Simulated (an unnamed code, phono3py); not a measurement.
# Scattering channels in CeO2 (Fm-3m), one at a time, part 4 of 5

The second- and third-order constants of CeO2 come from an earlier supercell run; what does phono3py make of them?

Experimental results on record:
- thermal conductivity 10.8 W/m/K near room temperature (given in “Predicting the lattice thermal conductivity of solids by solving the Boltzmann transport equation: AFLOW - AAPL an automated, accurate and efficient framework”, 2017, arXiv:1611.05481)

The unnamed code and phono3py 4.10.0; DFT r2SCAN, scalar-relativistic, plane waves, PAW (the session's first sound run).

So far, κ at 300 K (W/m/K): step 3 (relaxation-time solution) 12.0; step 12 (boundary mean free path 0.3 micrometre) 11.1; step 13 (boundary mean free path 1 micrometre) 11.7; step 14 (q-mesh of the transport sums 15×15×15, solver LBTE) 11.8; step 15 (solver RTA with coherences (SMM19)) 12.5.

### Step 16. Gaussian smearing, third order supercell 3×3×3, supercell 6×6×6

Level of this step: DFT r2SCAN, scalar-relativistic, plane waves, PAW; phono3py on the unnamed code's force constants (phono3py).

A Gaussian replaces the tetrahedron method for energy conservation; its width must match the mesh.

The input, phono3py.yaml:

```yaml
phono3py:
  version: "4.10.0"
  frequency_unit_conversion_factor: 15.633302
  symmetry_tolerance: 1.00000e-05

physical_unit:
  atomic_mass: "AMU"
  length: "angstrom"

space_group:
  type: "Fm-3m"
  number: 225
  Hall_symbol: "-F 4 2 3"

primitive_matrix:
- [  1.000000000000000,  0.000000000000000,  0.000000000000000 ]
- [  0.000000000000000,  1.000000000000000,  0.000000000000000 ]
- [  0.000000000000000,  0.000000000000000,  1.000000000000000 ]

supercell_matrix:
- [   3,   0,   0 ]
- [   0,   3,   0 ]
- [   0,   0,   3 ]

# [primitive_cell block left out]
unit_cell:
  lattice:
  - [     0.000000000000000,     2.718707743700000,     2.718707743700000 ] # a
  - [     2.718707743700000,     0.000000000000000,     2.718707743700000 ] # b
  - [     2.718707743700000,     2.718707743700000,     0.000000000000000 ] # c
  points:
  - symbol: Ce # 1
    coordinates: [  0.000000000000000,  0.000000000000000,  0.000000000000000 ]
    mass: 140.116000
    reduced_to: 1
  - symbol: O # 2
    coordinates: [  0.250000000000000,  0.250000000000000,  0.250000000000000 ]
    mass: 15.999000
    reduced_to: 2
  - symbol: O # 3
    coordinates: [  0.750000000000000,  0.750000000000000,  0.750000000000000 ]
    mass: 15.999000
    reduced_to: 3

# [supercell block left out]
phonon_supercell_matrix:
- [   6,   0,   0 ]
- [   0,   6,   0 ]
- [   0,   0,   6 ]

# [phonon_primitive_cell block left out]
# [phonon_supercell block left out]
nac:
  born_effective_charge:
  - # 1 (Ce)
    - [  5.727580120160703,  0.000000000000000,  0.000000000000000 ]
    - [  0.000000000000000,  5.727580120160703,  0.000000000000000 ]
    - [  0.000000000000000,  0.000000000000000,  5.727580120160703 ]
  - # 2 (O)
    - [ -2.863790060080352,  0.000000000000000,  0.000000000000000 ]
    - [  0.000000000000000, -2.863790060080352,  0.000000000000000 ]
    - [  0.000000000000000,  0.000000000000000, -2.863790060080352 ]
  - # 3 (O)
    - [ -2.863790060080352,  0.000000000000000,  0.000000000000000 ]
    - [  0.000000000000000, -2.863790060080352,  0.000000000000000 ]
    - [  0.000000000000000,  0.000000000000000, -2.863790060080352 ]
  dielectric_constant:
    - [  6.927728555990936,  0.000000000000000,  0.000000000000000 ]
    - [  0.000000000000000,  6.927728555990935,  0.000000000000000 ]
    - [  0.000000000000000,  0.000000000000000,  6.927728555990935 ]
  unit_conversion_factor: 14.399645
```

Command:

```
$ phono3py phono3py.yaml --mesh 19 19 19 --br --isotope --sigma 0.4 --ts 100 300 600
```

The log of the run:

```text
[banner, memory and clock lines left out]
Rust backend (phonors) using rayon (8 threads).
Running in phono3py.load mode.
Spglib version 2.8.0
----------------------------- General settings -----------------------------
Run mode: conductivity-RTA
HDF5 data compression filter: gzip
Crystal structure was read from "phono3py.yaml".
Supercell (dim): [3 3 3]
Phonon supercell (dim-fc2): [6 6 6]
Primitive matrix:
  [1. 0. 0.]
  [0. 1. 0.]
  [0. 0. 1.]
Spacegroup: Fm-3m (225)
Use -v option to watch primitive cell, unit cell, and supercell structures.
NAC parameters were read from "phono3py.yaml".
fc3 was read from "fc3.hdf5".
fc2 was read from "fc2.hdf5".
----------------------------- Force constants ------------------------------
Max drift of fc3: 0.00050000 (xxz) 0.00050000 (xxz) 0.00050000 (xzx)
Max drift of fc2: 0.00220000 (zz) 0.00220000 (zz)
--------------------------- Calculation settings ---------------------------
Non-analytical term correction (NAC): True
NAC unit conversion factor:  14.39964
BZ integration: Smearing=0.4
Temperature:  100.0  300.0  600.0
Cutoff frequency: 0.01
Mesh sampling: [ 19 19 19 ]
Generating grid system ... [ 19 19 19 ]
fc3-r2q-transformation over three atoms: True
========================== Warning ==========================
 Phonon frequency of band index 1 at Gamma is calculated to be 0.082543.
 But this frequency is forced to be zero.
========================== Warning ==========================
 Phonon frequency of band index 2 at Gamma is calculated to be 0.082543.
 But this frequency is forced to be zero.
========================== Warning ==========================
 Phonon frequency of band index 3 at Gamma is calculated to be 0.082543.
 But this frequency is forced to be zero.
--------------------------- Phonon calculations ----------------------------
  PRB 50, 13035(R) (1994), PRB 55, 10355 (1997)
  G-cutoff distance: 1.21, Number of G-points: 307, Lambda: 0.33
Running harmonic phonon calculations...
-------------------- Lattice thermal conductivity (RTA) --------------------
Running heat capacity calculations...
Running velocity calculations...
Running isotope scattering calculations sigma=0.4...
======================= Grid point 0 (1/220) =======================
q-point: ( 0.00  0.00  0.00)
Boundary mean free path (millimeter): 1000.000
Mass variance parameters: 2.25e-05 3.36e-05 3.36e-05
Number of triplets: 220
Frequency     group velocity (x, y, z)     |gv|
   0.083   (   0.000    0.000    0.000)    0.000
   0.083   (   0.000    0.000    0.000)    0.000
   0.083   (   0.000    0.000    0.000)    0.000
   8.014   (   0.000    0.000    0.000)    0.000
   8.014   (   0.000    0.000    0.000)    0.000
   8.014   (   0.000    0.000    0.000)    0.000
  13.057   (   0.000    0.000    0.000)    0.000
  13.057   (   0.000    0.000    0.000)    0.000
  13.057   (   0.000    0.000    0.000)    0.000
======================= Grid point 1 (2/220) =======================
q-point: ( 0.05  0.00  0.00)
Boundary mean free path (millimeter): 1000.000
Mass variance parameters: 2.25e-05 3.36e-05 3.36e-05
Number of triplets: 670
Frequency     group velocity (x, y, z)     |gv|
   0.643   ( -21.481   21.481   21.481)   37.206
   0.643   ( -21.481   21.481   21.481)   37.206
   1.023   ( -34.704   34.704   34.704)   60.109
   8.040   (  -1.793    1.793    1.793)    3.105
   8.040   (  -1.793    1.793    1.793)    3.105
  13.025   (   2.157   -2.157   -2.157)    3.737
  13.025   (   2.157   -2.157   -2.157)    3.737
[...]
[217 grid points left out]
======================= Grid point 1647 (220/220) =======================
q-point: (-0.26  0.47  0.21)
Boundary mean free path (millimeter): 1000.000
Mass variance parameters: 2.25e-05 3.36e-05 3.36e-05
Number of triplets: 1810
Frequency     group velocity (x, y, z)     |gv|
[...]
5.525   (  -3.402   10.783    0.000)   11.307
   5.686   (  -0.606   28.562    0.000)   28.568
   5.756   (   7.949  -18.222   -0.000)   19.881
   6.089   ( -21.322  -19.908   -0.000)   29.171
  10.553   (   1.275   51.013    0.000)   51.029
  11.050   (  -2.712  -47.714   -0.000)   47.790
  14.040   (   2.527    2.796    0.000)    3.769
  16.926   (   2.686   -1.775   -0.000)    3.219
=================== End of collection of collisions ===================
----------- Thermal conductivity (W/m-k) for sigma=0.4 -----------
#  T(K)        xx         yy         zz         yz         xz         xy
  100.0      41.051     41.051     41.051      0.000     -0.000     -0.000
  300.0      11.832     11.832     11.832      0.000     -0.000     -0.000
  600.0       5.889      5.889      5.889      0.000     -0.000     -0.000

Thermal conductivity related properties and sigma 0.4
were written into "kappa-m191919-s0.4.hdf5".
Summary of calculation was written in "phono3py.yaml".
```

Wall time 78 s (8 threads of Arm Neoverse V1, shared host); peak memory 0.17 GiB.

Numbers from this step:

```
κ at 300 K            : 11.83 W/m/K
κ xx, yy, zz at 300 K : 11.83, 11.83, 11.83 W/m/K
```

W/m/K. Kappa, by row:

```csv
T (K),xx,yy,zz,yz,xz,xy
100,41.05,41.05,41.05,0,0,0
300,11.83,11.83,11.83,0,0,0
600,5.889,5.889,5.889,0,0,0
```

With a width of 0.4 THz κ at 300 K is 11.8 W/(m K), -1.3 % from the tetrahedron value.

### Step 17. Gaussian smearing, third order supercell 3×3×3, supercell 6×6×6 (run 2)

A Gaussian replaces the tetrahedron method for energy conservation; its width must match the mesh.

phono3py.yaml is that of step 16.

Command:

```
$ phono3py phono3py.yaml --mesh 19 19 19 --br --isotope --sigma 1 --ts 100 300 600
```

The log of the run:

```text
[banner, memory and clock lines left out]
Rust backend (phonors) using rayon (8 threads).
Running in phono3py.load mode.
Spglib version 2.8.0
----------------------------- General settings -----------------------------
Run mode: conductivity-RTA
HDF5 data compression filter: gzip
Crystal structure was read from "phono3py.yaml".
Supercell (dim): [3 3 3]
Phonon supercell (dim-fc2): [6 6 6]
Primitive matrix:
  [1. 0. 0.]
  [0. 1. 0.]
  [0. 0. 1.]
Spacegroup: Fm-3m (225)
Use -v option to watch primitive cell, unit cell, and supercell structures.
[...]
14.040   (   2.527    2.796    0.000)    3.769
  16.926   (   2.686   -1.775   -0.000)    3.219
=================== End of collection of collisions ===================
----------- Thermal conductivity (W/m-k) for sigma=1.0 -----------
#  T(K)        xx         yy         zz         yz         xz         xy
  100.0      43.764     43.764     43.764      0.000     -0.000     -0.000
  300.0      12.466     12.466     12.466      0.000     -0.000     -0.000
  600.0       6.187      6.187      6.187      0.000     -0.000     -0.000

Thermal conductivity related properties and sigma 1.0
were written into "kappa-m191919-s1.hdf5".
Summary of calculation was written in "phono3py.yaml".
```

It took 76 s on 8 threads; peak memory 0.17 GiB; 9.4 min of CPU time.

Numbers from this step:

| Item | Value |
| --- | --- |
| κ at 300 K | 12.47 W/m/K |
| κ xx, yy, zz at 300 K | 12.47, 12.47, 12.47 W/m/K |

With a width of 1 THz κ at 300 K is 12.5 W/(m K), +4.0 % from the tetrahedron value; a width this large blurs energy conservation.

Between step 16 and this run (sigma 1 THz) the value for the κ at 300 K moves from 11.8 W/m/K to 12.5 W/m/K (+5 %).

### Step 18. Two-phonon phase space, third order supercell 3×3×3, supercell 6×6×6

The two-phonon density of states counts the channels open to a mode, without matrix elements.

phono3py.yaml is that of step 17.

Command:

```
$ phono3py phono3py.yaml --mesh 23 23 23 --jdos --gp 0 --num-freq-points 80
```

The log of the run:

```text
[banner, memory and clock lines left out]
Rust backend (phonors) using rayon (8 threads).
Running in phono3py.load mode.
Spglib version 2.8.0
----------------------------- General settings -----------------------------
Run mode: jdos
HDF5 data compression filter: gzip
Crystal structure was read from "phono3py.yaml".
Supercell (dim): [3 3 3]
Phonon supercell (dim-fc2): [6 6 6]
Primitive matrix:
  [1. 0. 0.]
  [0. 1. 0.]
  [0. 0. 1.]
Spacegroup: Fm-3m (225)
Use -v option to watch primitive cell, unit cell, and supercell structures.
NAC parameters were read from "phono3py.yaml".
fc3 was read from "fc3.hdf5".
fc2 was read from "fc2.hdf5".
----------------------------- Force constants ------------------------------
Max drift of fc3: 0.00050000 (xxz) 0.00050000 (xxz) 0.00050000 (xzx)
Max drift of fc2: 0.00220000 (zz) 0.00220000 (zz)
--------------------------- Calculation settings ---------------------------
Non-analytical term correction (NAC): True
NAC unit conversion factor:  14.39964
BZ integration: Tetrahedron-method
Cutoff frequency: 0.01
Number of frequency sampling points: 80
Mesh sampling: [ 23 23 23 ]
Generating grid system ... [ 23 23 23 ]
  PRB 50, 13035(R) (1994), PRB 55, 10355 (1997)
  G-cutoff distance: 1.21, Number of G-points: 307, Lambda: 0.33
--------------------------------- Joint DOS ---------------------------------
Running harmonic phonon calculations...
======================= Grid point 0 (1/1) =======================
q-point: ( 0.00  0.00  0.00)
Number of triplets: 364
Frequency
   0.083
   0.083
   0.083
   8.014
   8.014
   8.014
  13.057
  13.057
  13.057
Tetrahedron method is used.
Calculations at 80 frequency points are divided into 8 batches.
1/8: [ 1  2  3  4  5  6  7  8  9 10]
2/8: [11 12 13 14 15 16 17 18 19 20]
3/8: [21 22 23 24 25 26 27 28 29 30]
4/8: [31 32 33 34 35 36 37 38 39 40]
5/8: [41 42 43 44 45 46 47 48 49 50]
6/8: [51 52 53 54 55 56 57 58 59 60]
7/8: [61 62 63 64 65 66 67 68 69 70]
8/8: [71 72 73 74 75 76 77 78 79 80]
JDOS is written into "jdos-m232323-g0.dat".
```

Run time: 4.9 s. Hardware: 8 threads; peak memory 0.19 GiB.

The joint density of states at Gamma has structure finer than the step of the table below, so its rows give means over 2 THz, whole bins alone (the curve runs from 0 to 35.0 THz). Peaks (THz: height): absorption class 2.2: 8.21, 3.1: 8.80, 10.7: 4.84, 12.9: 2.61; decay class 10.2: 4.51, 17.3: 5.31, 20.0: 6.11, 23.9: 3.31.

The joint density of states at Gamma by frequency; means over each step:

```csv
frequency (THz),absorption class (1/THz),decay class (1/THz)
2,7.41,0.0421
4,7.63,0.184
6,6.32,0.674
8,4.49,1.53
10,3.96,3.52
12,1.81,3.84
14,0.853,4.19
16,0.0225,5.01
18,0,4.14
20,0,5.31
22,0,4.02
24,0,2.89
26,0,2.41
28,0,1.17
30,0,1.24
32,0,0.273
34,0,0.245
```

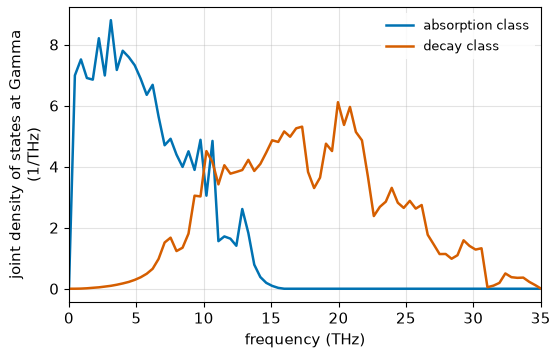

Joint density of states at Gamma, plotted against frequency.

### Step 19. Without the dipole term, third order supercell 3×3×3, supercell 6×6×6

Dropping the dipole term tests how much its part of the interpolation matters for κ.

phono3py.yaml is that of step 18.

Command:

```
$ phono3py phono3py.yaml --mesh 19 19 19 --br --isotope --nonac --ts 100 300 600
```

The log of the run:

```text
Rust backend (phonors) using rayon (8 threads).
Running in phono3py.load mode.
Spglib version 2.8.0
----------------------------- General settings -----------------------------
Run mode: conductivity-RTA
HDF5 data compression filter: gzip
Crystal structure was read from "phono3py.yaml".
Supercell (dim): [3 3 3]
Phonon supercell (dim-fc2): [6 6 6]
Primitive matrix:
  [1. 0. 0.]
  [0. 1. 0.]
  [0. 0. 1.]
Spacegroup: Fm-3m (225)
Use -v option to watch primitive cell, unit cell, and supercell structures.
fc3 was read from "fc3.hdf5".
fc2 was read from "fc2.hdf5".
----------------------------- Force constants ------------------------------
Max drift of fc3: 0.00050000 (xxz) 0.00050000 (xxz) 0.00050000 (xzx)
Max drift of fc2: 0.00220000 (zz) 0.00220000 (zz)
--------------------------- Calculation settings ---------------------------
BZ integration: Tetrahedron-method
Temperature:  100.0  300.0  600.0
Cutoff frequency: 0.01
Mesh sampling: [ 19 19 19 ]
Generating grid system ... [ 19 19 19 ]
fc3-r2q-transformation over three atoms: True
========================== Warning ==========================
 Phonon frequency of band index 1 at Gamma is calculated to be 0.082543.
 But this frequency is forced to be zero.
=============================================================
========================== Warning ==========================
 Phonon frequency of band index 2 at Gamma is calculated to be 0.082543.
 But this frequency is forced to be zero.
=============================================================
========================== Warning ==========================
 Phonon frequency of band index 3 at Gamma is calculated to be 0.082543.
 But this frequency is forced to be zero.
=============================================================
--------------------------- Phonon calculations ----------------------------
Running harmonic phonon calculations...
-------------------- Lattice thermal conductivity (RTA) --------------------
Running heat capacity calculations...
Running velocity calculations...
Running isotope scattering calculations with tetrahedron method...
======================= Grid point 0 (1/220) =======================
q-point: ( 0.00  0.00  0.00)
Boundary mean free path (millimeter): 1000.000
Mass variance parameters: 2.25e-05 3.36e-05 3.36e-05
Number of triplets: 220
Frequency     group velocity (x, y, z)     |gv|
   0.083   (   0.000    0.000    0.000)    0.000
   0.083   (   0.000    0.000    0.000)    0.000
   0.083   (   0.000    0.000    0.000)    0.000
   8.014   (   0.000    0.000    0.000)    0.000
   8.014   (   0.000    0.000    0.000)    0.000
   8.014   (   0.000    0.000    0.000)    0.000
  13.057   (   0.000    0.000    0.000)    0.000
  13.057   (   0.000    0.000    0.000)    0.000
  13.057   (   0.000    0.000    0.000)    0.000
======================= Grid point 1 (2/220) =======================
q-point: ( 0.05  0.00  0.00)
Boundary mean free path (millimeter): 1000.000
Mass variance parameters: 2.25e-05 3.36e-05 3.36e-05
Number of triplets: 670
Frequency     group velocity (x, y, z)     |gv|
   0.648   ( -21.595   21.595   21.595)   37.404
   0.648   ( -21.595   21.595   21.595)   37.404
   1.018   ( -34.504   34.504   34.504)   59.763
   8.067   (  -3.307    3.307    3.307)    5.728
   8.067   (  -3.307    3.307    3.307)    5.728
   9.883   (-108.923  108.923  108.923)  188.660
  13.026   (   2.088   -2.088   -2.088)    3.617
  13.026   (   2.088   -2.088   -2.088)    3.617
  13.035   (   1.244   -1.244   -1.244)    2.155
[217 grid points left out]
======================= Grid point 1647 (220/220) =======================
q-point: (-0.26  0.47  0.21)
Boundary mean free path (millimeter): 1000.000
Mass variance parameters: 2.25e-05 3.36e-05 3.36e-05
Number of triplets: 1810
Frequency     group velocity (x, y, z)     |gv|
   3.949   (   2.123    0.671   -0.000)    2.227
   5.553   (  -2.107   11.238    0.000)   11.433
   5.675   (  -0.769   29.264    0.000)   29.274
   5.770   (   9.023  -19.220   -0.000)   21.232
   6.098   ( -22.255  -19.017   -0.000)   29.273
  10.580   (   1.094   51.595    0.000)   51.607
  11.072   (  -1.600  -47.420   -0.000)   47.447
  13.993   (   2.170    2.536    0.000)    3.338
  16.889   (   2.470   -2.261   -0.000)    3.348
=================== End of collection of collisions ===================
----------- Thermal conductivity (W/m-k) with tetrahedron method -----------
#  T(K)        xx         yy         zz         yz         xz         xy
  100.0      41.982     41.982     41.982      0.000     -0.000     -0.000
  300.0      12.280     12.280     12.280      0.000     -0.000     -0.000
  600.0       6.163      6.163      6.163      0.000     -0.000     -0.000

Thermal conductivity related properties were written into
"kappa-m191919.hdf5".
Summary of calculation was written in "phono3py.yaml".
```

Wall time 84 s (8 threads); peak memory 0.17 GiB.

Numbers from this step:

* κ at 300 K: 12.28 W/m/K
* κ xx, yy, zz at 300 K: 12.28, 12.28, 12.28 W/m/K

W/m/K. Kappa, by row:

```csv
T (K),xx,yy,zz,yz,xz,xy
100,41.98,41.98,41.98,0,0,0
300,12.28,12.28,12.28,0,0,0
600,6.163,6.163,6.163,0,0,0
```

κ at 300 K goes from 12.0 to 12.3 W/(m K). Only the interpolation between the solved wavevectors changes, and the fewer these are, the more it matters.

(Continued in part 5 of 5.)

[Logs are printed without paths, hosts, clocks, repeated set-up lines and the standing remarks that a program may print on its own settings, such as how far it seeks lower states.]

[Hosts, paths, dates, database ids (printed as entryN), source tags and the programs' standing remarks are cut or masked in the printed files.]

[A step with changed settings may run another functional than the one named; its input shows which.]

[Pressures of single members of a volume series are the stress at the run's cutoff; with an incomplete basis they can lie off −dE/dV of the same runs, and they are not shown converged.]
